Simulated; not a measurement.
# Geometry relaxation of Si$_{24}$CF$_{7}$ (part 1 of 8)

The run: geometry relaxation of Si$_{24}$CF$_{7}$ (slab, 32 atoms in the cell). Method and program: DFT PBE+D3(BJ), scalar-relativistic, plane waves, PAW, spin-polarised.

The structure derives from an entry of the Crystallography Open Database. The input holds or restrains some coordinates. Forces given for the steps count only the free coordinates. It belongs to a series of runs on one base structure; here: 1 CF3 a cell, anchor, over a hollow Si-Si site. Figures and captions count atoms from 1; the log counts them from 0 in places.

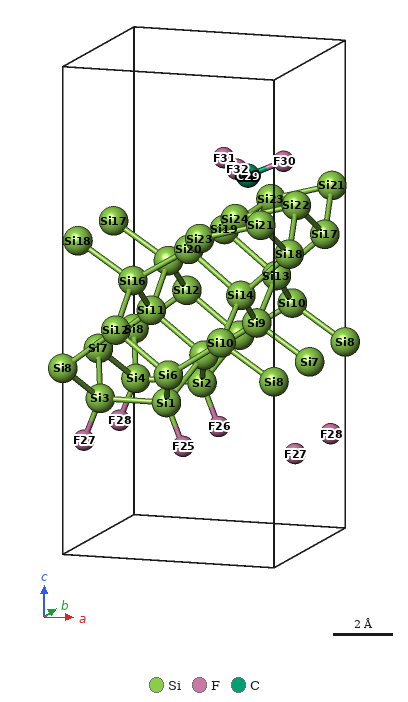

Figure 1. The input geometry (ball-and-stick view of the cell of the calculation, with the vacuum cut short, seen slightly off an axis; atoms are numbered from 1 in the order of the input). An atom can appear more than once, as a periodic image.

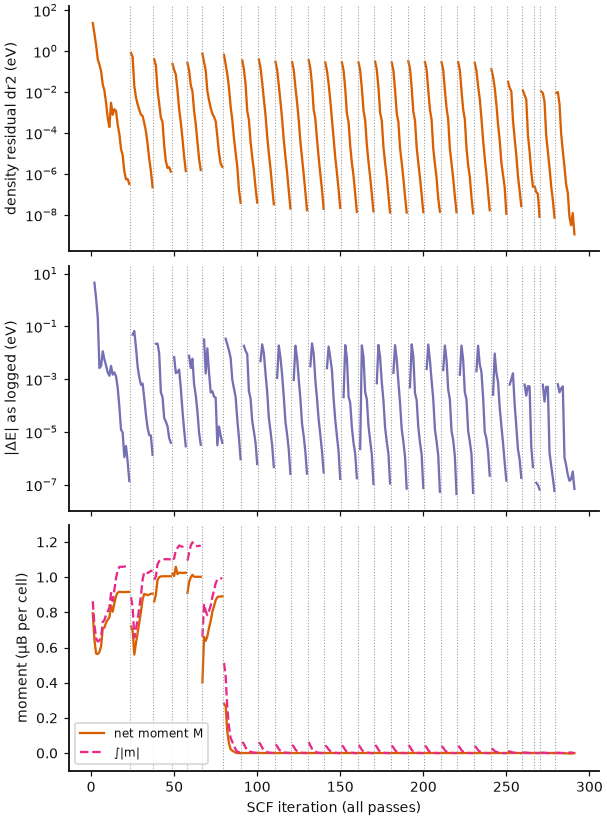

Figure 2. Convergence of the self-consistent field: density residual dr2, size of the energy change and magnetic moment against the SCF iteration. The dotted lines part the SCF passes of the relaxation: geometry steps, rejected trials and re-solves on a re-selected basis. The 28 passes take 4 to 23 iterations each, 291 in all. The net moment goes from 0.8 to 0.0 μB per cell, and ∫|m| falls to zero.

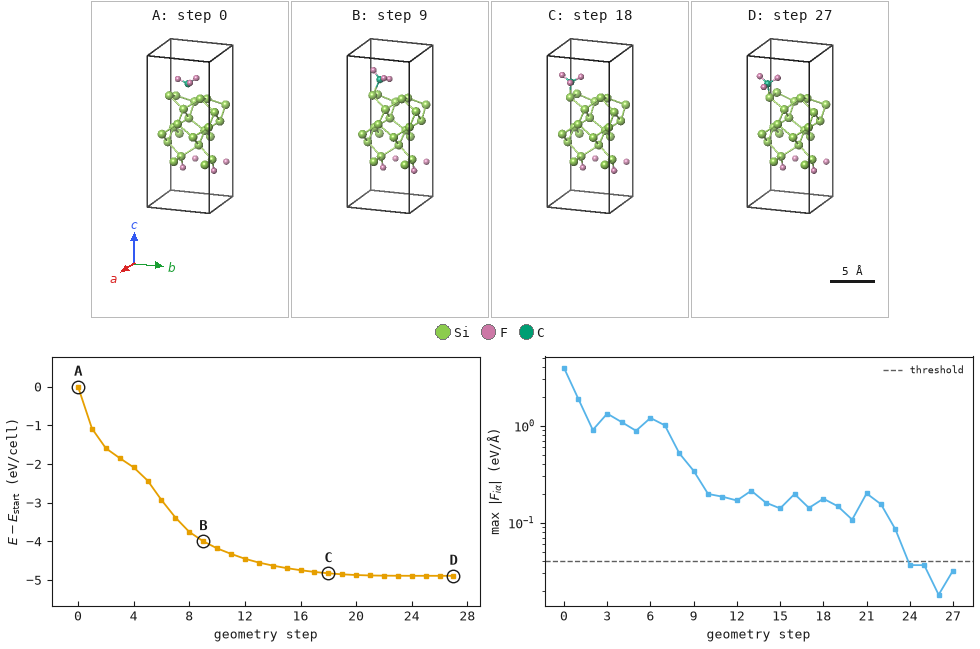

Figure 3. Frames of the restrained relaxation (ball-and-stick view of the cell of the calculation, with the vacuum cut short (origin shifted), seen slightly off an axis) above the curves, on which the letters mark them (the first geometry is step 0 here and step 1 in the log).

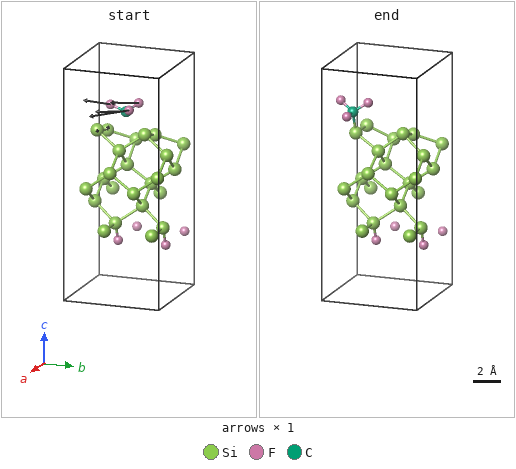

Figure 4. Before (left) and after (right) the restrained relaxation, at one scale (ball-and-stick view of the cell of the calculation, with the vacuum cut short (origin shifted), seen slightly off an axis). The black arrows give the displacements, at true length. The largest move is that of F30, 3.18 Å. Largest moves by element: F 3.18 Å, C 2.52 Å, Si 0.42 Å. The lattice vectors keep their values. Among the contacts that change: Si21–C29 2.577 → 1.959 Å, Si21–Si23 2.294 → 2.369 Å, C29–F30 1.330 → 1.375 Å, Si22–Si24 2.294 → 2.325 Å. New bonds form: Si21–C29 (2.58 → 1.96 Å). Among the angles that change: Si17–Si21–Si23 90.6° → 103.1°, Si19–Si23–Si21 121.5° → 109.8°, Si13–Si17–Si21 104.5° → 94.4°. Over 27 geometry steps the energy falls by 4.890 eV per cell of the calculation. The largest force component goes from 4 to 0.032 eV/Å. (Atoms are counted from 1 in the order of the input.)

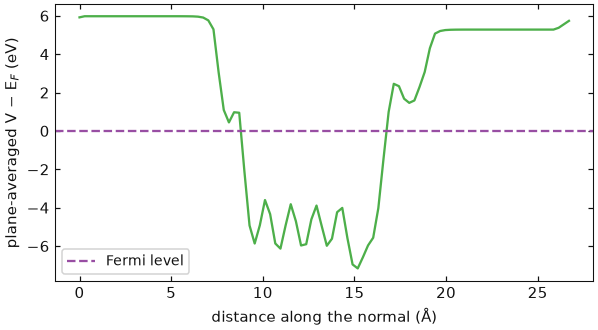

Figure 5. Plane average of the electrostatic potential energy of an electron across the cell, from the Fermi level. The vacuum level lies 5.28 eV above the Fermi level on the upper side and 5.98 eV on the lower.

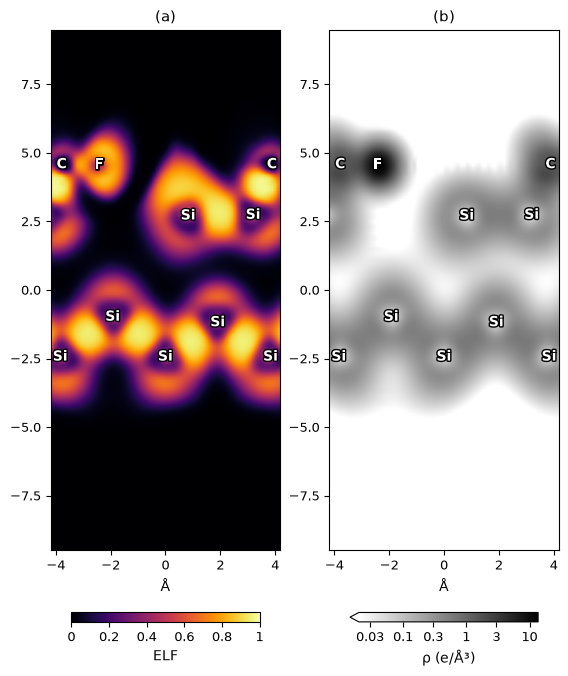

Figure 6. (a) electron localisation function; (b) valence electron density on the (010) plane of the calculation cell, a cut from vacuum to vacuum. Atoms in the plane: Si, C and F. Si–Si (2.30 Å): the density is about 0.61 e/Å³ at the midpoint, a local maximum along the line; the ELF peaks at about 0.95 between the atoms, which marks a covalent bond. The density dies away to nearly zero in the vacuum. Core electrons are frozen (PAW), so the fields are smoothed inside the atomic spheres.

The input that produced these results follows, with the program's output.

## Input file
```yaml
crystal:
  lattice:
    - [7.6671877233, 0.0, 0.0]
    - [0.0, 7.6671877233, 0.0]
    - [0.0, 0.0, 26.9857873304]
  atoms:
    - { symbol: Si, position: [0.406511102, 0.25, 0.3521853887] }
    - { symbol: Si, position: [0.406511102, 0.75, 0.3521853887] }
    - { symbol: Si, position: [0.093488898, 0.25, 0.3521853887] }
    - { symbol: Si, position: [0.093488898, 0.75, 0.3521853887] }
    - { symbol: Si, position: [0.5, 0.5, 0.4024110905] }
    - { symbol: Si, position: [0.5, 0.0, 0.4024110905] }
    - { symbol: Si, position: [0.0, 0.5, 0.4024110905] }
    - { symbol: Si, position: [0.0, 0.0, 0.4024110905] }
    - { symbol: Si, position: [0.7497588106, 0.5, 0.4484933374] }
    - { symbol: Si, position: [0.7497588106, 0.0, 0.4484933374] }
    - { symbol: Si, position: [0.2506686074, 0.5, 0.4563523286] }
    - { symbol: Si, position: [0.2506686074, 0.0, 0.4563523286] }
    - { symbol: Si, position: [0.7587638807, 0.75, 0.4973390266] }
    - { symbol: Si, position: [0.7587638807, 0.25, 0.4973390266] }
    - { symbol: Si, position: [0.247264962, 0.75, 0.507778917] }
    - { symbol: Si, position: [0.247264962, 0.25, 0.507778917] }
    - { symbol: Si, position: [-0.0123580439, 0.75, 0.554876621] }
    - { symbol: Si, position: [-0.0123580439, 0.25, 0.554876621] }
    - { symbol: Si, position: [0.512298754, 0.75, 0.5527761148] }
    - { symbol: Si, position: [0.512298754, 0.25, 0.5527761148] }
    - { symbol: Si, position: [0.936998234, 0.0, 0.6044147298] }
    - { symbol: Si, position: [0.936998234, 0.5, 0.6044147298] }
    - { symbol: Si, position: [0.648288518, 0.0, 0.5821194344] }
    - { symbol: Si, position: [0.648288518, 0.5, 0.5821194344] }
    - { symbol: F, position: [0.4849549707, 0.25, 0.2966072954] }
    - { symbol: F, position: [0.4849549707, 0.75, 0.2966072954] }
    - { symbol: F, position: [0.0155424772, 0.25, 0.2965489614] }
    - { symbol: F, position: [0.0155424772, 0.75, 0.2965489614] }
    - { symbol: C, position: [0.792643376, 0.25, 0.6533293671], spin: 1.0 }
    - { symbol: F, position: [0.9328587143, 0.3331284676, 0.6701858992] }
    - { symbol: F, position: [0.6505443421, 0.3298658111, 0.6701858992] }
    - { symbol: F, position: [0.7945270716, 0.0870057213, 0.6701858992] }
basis:
  ecutwfc: 420
kpoints:
  mp_grid: { grid: [2, 2, 1] }
hamiltonian:
  xc: pbe
  dispersion: d3bj
scf:
  occupations: { method: gaussian, width: 0.05 }
output:
  forces: true
  eigenvalues: true
  populations: true
  write_density: true
  write_potential: true
  elf: true
  volumetric_format: npy
magnetization:
  spin_polarized: true
relax:
  adjacent_minimum: "off"
  f_tol: 0.04
  max_steps: 100
  constraints: [{ sites: [0, 1, 2, 3, 4, 5, 6, 7] }]
efield:
  axis: 3
  dipole_correction: true
  ramp_width: 0.04
```

Launch command:
```bash
dft run input.yaml --threads 4 --pin off --max-ram 10240MiB --backend cpu --events-out ev --progress --plain --runs-dir out
```

## The program's output
```
Engine: dft, x86_64-unknown-linux-gnu
Pseudopotentials: kind: paw
Pseudopotential: Si, paw, valence charge 4, recommended cutoff 420 eV (normal), Si.paw
Pseudopotential: F, paw, valence charge 7, recommended cutoff 420 eV (normal), F.paw
Pseudopotential: C, paw, valence charge 4, recommended cutoff 420 eV (normal), C.paw
Functional definition: PBE
  parameter kappa = 0.804
  parameter beta = 0.06672455060314922
  exchange = pbe_x(kappa = kappa, mu = beta*pi^2/3)
  correlation = pbe_c(beta = beta)
Crystal: 32 atoms, lattice volume = 1586.380 Å³
Basis set: ecut = 420 eV, 31039 PW (Γ), exchange–correlation on 108×108×384 points (8 copies of the dense FFT grid, shifted against one another)
Bands: 107, of which v1, the nominal top of the filled ones, is band 75 counted from 1 (74 counted from 0)
Symmetry: 1 space group operations
k-points: 4
Non-local potential: Si, projectors of the file, l = 0: 2, l = 1: 2, l = 2: 2
Non-local potential: F, projectors of the file, l = 0: 2, l = 1: 2, l = 2: 1
Non-local potential: C, projectors of the file, l = 0: 2, l = 1: 2, l = 2: 1
PAW form: soft (Blöchl's): semilocal exchange-correlation on the pseudo side does not see the compensation charge
PAW one-centre angular grid: Si, 110 points (default); XC on 64 Gauss nodes
PAW one-centre angular grid: F, 110 points (default); XC on 64 Gauss nodes
PAW one-centre angular grid: C, 110 points (default); XC on 64 Gauss nodes
Initial density: superposition of atomic densities (neutral atoms: chi_scale 0, normalization atom)
Starting moments: Σ|m| = 1 μB on 1 of 32 sites
Initial wavefunctions: pseudopotential atomic-orbital guess
Functional: x = pbe(κ = 0.804, μ = 0.2195149727645171), c = pbe(β = 0.06672455060314922)
```

The PBE+D3(BJ) relaxation behind this (32 atoms in its input) took 46 min of wall time on 4 threads of Intel Xeon at 2.5 GHz (Skylake/Cascade Lake), with a peak memory of 4.2 GiB. The host was shared with other jobs. The program was a development build.
